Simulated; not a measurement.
# How the atoms sit in LiTaF₆

LiTaF₆ (space group R3̄, No. 148), a = 5.033 Å and c = 13.357 Å. The picture shows the structure after relaxing cell and atoms with LDA.

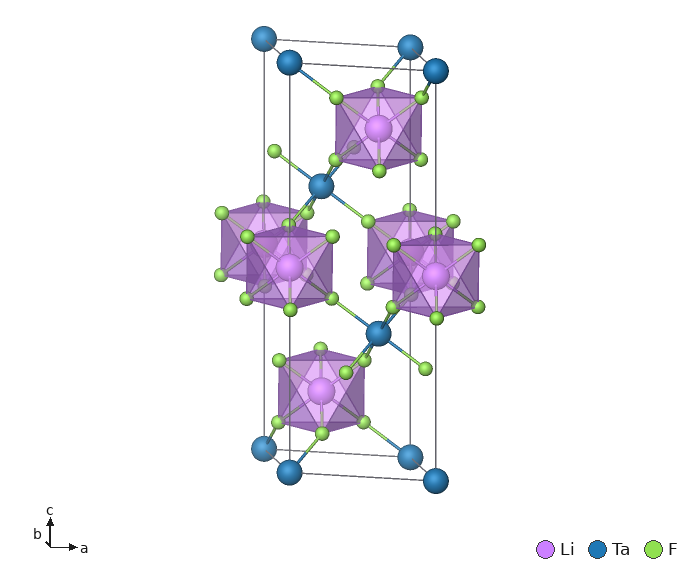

The Li atoms sit inside the shaded polyhedra. The frame is the conventional cell. Atoms beyond the cell are drawn where they complete the neighbours of those inside.

Each Li has six F neighbours, 1.95 Å away, at the corners of a regular octahedron. Each Ta has six F neighbours, 1.89 Å away, at the corners of a regular octahedron. No two LiF₆ octahedra have an atom in common. No two TaF₆ octahedra have an atom in common. Each F is bound to one Li and one Ta. Taken together, the bonds run through the whole crystal in three dimensions.

With 3 formula units in a cell of 293.0 Å³ the density is 5.13 g/cm³. The structure is taken as given: this run doesn't tell whether it is the form that the compound takes at room conditions.

The run (cell relaxation, LDA, LiTaF6, 8 atoms, k-mesh 6×6×6, cutoff 420 eV) took 26 s on 1 thread of AMD EPYC 9R45 (Zen 5), shared host.
